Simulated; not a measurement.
# LiC: zone-centre modes as displacements

LiC, orthorhombic, space group Immm (No. 71); a = 3.502 Å, b = 4.740 Å and c = 5.192 Å. Drawn is one of the zone-centre modes. The arrows give direction and relative size of each atom's displacement. Modes computed with LDA by linear response (a plane-wave cutoff of 1007 eV and 8 × 8 × 8 k-points).

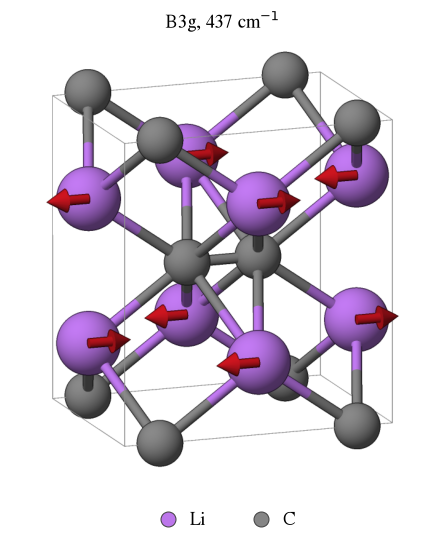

The B3g mode at 437 cm⁻¹: Li has 97 % of the kinetic energy.

Cost of the run (DFPT phonons and Raman tensors, LDA, LiC, 4 atoms, k-mesh 8×8×8, cutoff 1006.8 eV): 5.8 min of wall time on 8 threads of Arm Neoverse V1, shared host.
